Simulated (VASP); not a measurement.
# K₂TiF₆: crystal structure

K₂TiF₆ (space group P3̄m1, No. 164), with a = 5.820 Å and c = 4.743 Å. This is the relaxed structure, by PBE in VASP.

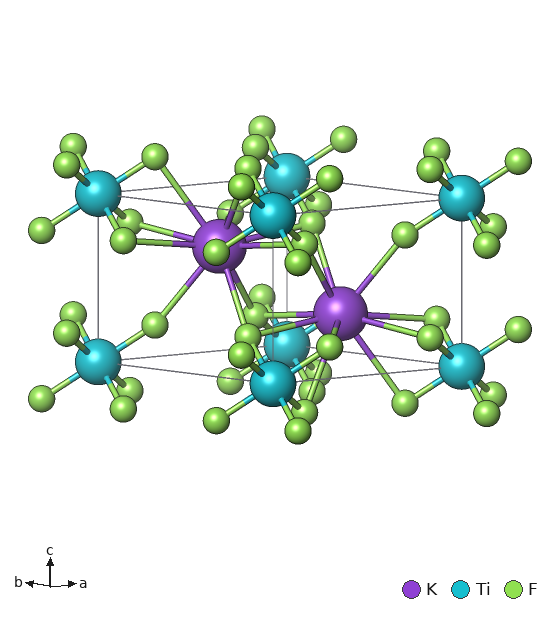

The frame is the conventional cell. Atoms beyond the cell are drawn where they complete the neighbours of those inside.

## Questions

1. By how many F atoms is K surrounded, and in which shape?
2. By how many F atoms is Ti surrounded, and in which shape?

## Answers

1. Twelve F, at the corners of a distorted anticuboctahedron, nine at 2.87–2.94 Å and three at 3.08 Å.
2. Six F, at the corners of an octahedron, 1.89 Å away.

Cost of the run (VASP, cell relaxation, PBE, K2TiF6, 9 atoms, k-mesh 6×6×6, cutoff 520 eV): 4.6 min of wall time on 16 MPI ranks of Intel Xeon 6975P-C (Granite Rapids), shared host.
